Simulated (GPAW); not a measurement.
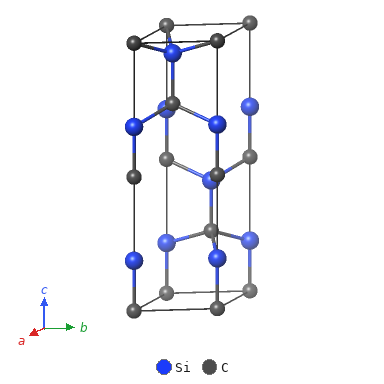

System: SiC, space group P6_3mc (No. 186). The picture shows the conventional cell.

The given structure:
```
Si C
1.0
     3.07569    0.00000    0.00000
    -1.53785    2.66363    0.00000
     0.00000    0.00000   10.07065
Si C
4 4
Direct
  0.00000 0.00000 0.18789
  0.00000 0.00000 0.68789
  0.33333 0.66667 0.43784
  0.66667 0.33333 0.93784
  0.00000 0.00000 0.00046
  0.00000 0.00000 0.50046
  0.33333 0.66667 0.24980
  0.66667 0.33333 0.74980
```

Calculation (GPAW 26.7.0): PAW DFT in plane waves, on a grid or in atomic orbitals, no spin polarisation; energies at scaled volumes of the given cell, shape and fractions fixed, counted from the fit's minimum, third-order Birch-Murnaghan fit. Level: optPBE-vdW.

```csv
setting,value
k mesh,6×6×2
occupations,Fermi–Dirac
smearing width,0.05 eV
potentials,GPAW PAW data sets (gpaw data 1.2.1)
wave cutoff,800 eV
program settings,basis pw
```

What does the calculation give for the energy against volume? The volume takes the values 9.69, 9.90, 10.11, 10.31, 10.52, 10.73, 10.93 Å³/atom.

A third-order Birch–Murnaghan fit gives V0 = 10.67 Å³/atom, B0 = 209 GPa and B′ = 3.8. The energy is 68.31 meV/atom at volume 9.69 Å³/atom and 3.89 meV/atom at 10.93 Å³/atom; the lowest computed point is at volume 10.73 Å³/atom (0.18 meV/atom), and no other minimum shows.

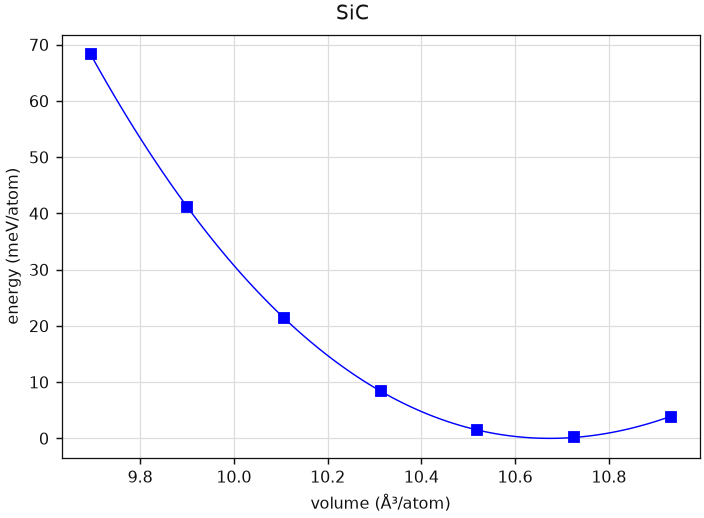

Note: coarse k mesh; shape and atomic fractions are frozen while scaling, which makes layered, chain and framework solids too stiff.

Cost: the optPBE-vdW equation of state behind this (8 atoms in its input) took 5.1 min of wall time on one thread of Arm Neoverse V1. The host was shared with other jobs.
